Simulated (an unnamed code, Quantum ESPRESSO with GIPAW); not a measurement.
# BeH₂O₂: the ¹⁷O central transition at 9.4 and 18.8 T

BeH₂O₂, orthorhombic, space group P2₁2₁2₁ (No. 19). The magnetic shielding tensors come from a GIPAW calculation (PBEsol, Quantum ESPRESSO), after the atoms had been relaxed in the given cell. The field gradients at the nuclei come from a PBEsol calculation by the unnamed code on the same atoms. ¹⁷O has spin 5/2. Drawn is its central transition under fast spinning, to second order in the quadrupolar coupling, with 2.3 ppm of broadening; dotted lines mark the isotropic shifts.

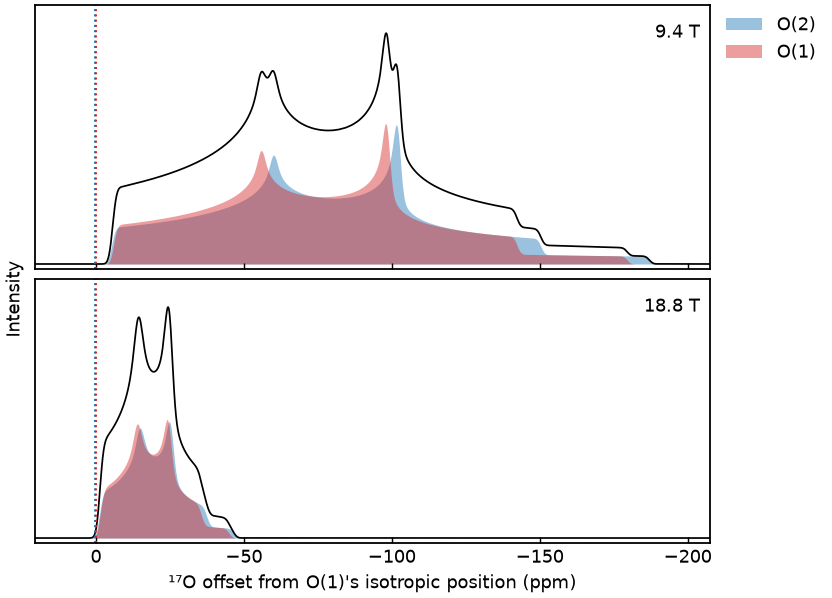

```
site                      neighbours  atoms in the computed cell  offset (ppm)  C_Q (MHz)     η
O(2)  the oxygen of a hydroxyl group                           4           0.2       5.92  0.54
O(1)  the oxygen of a hydroxyl group                           4           0.0       5.81  0.51
```

Each site gives one such line: its steps and horns come from crystallites in all orientations, not from several sites. The second-order effect pulls the line to the right of its isotropic position, the centre of gravity of O(2) by 78.3 ppm at 9.4 T and by 19.6 ppm at 18.8 T. In ppm it falls with the square of the field, so the width shrinks by the same factor, 4.0.

Measured cost of this study's runs, whether or not they are used above (PBEsol, BeH2O2, 20 atoms), on shared hosts:

| program | run | k-mesh | cutoff | hardware | wall time |
| --- | --- | --- | --- | --- | --- |
| unnamed code | SCF and fields at the nuclei | 4×4×3 | 420 eV | 4 threads of Arm Neoverse V1 | 2.6 s |

Each time is that of one step. Some steps read the files of earlier runs, which need not all be listed here.

[This study's Quantum ESPRESSO runs used a patched development version (8.0dev).]
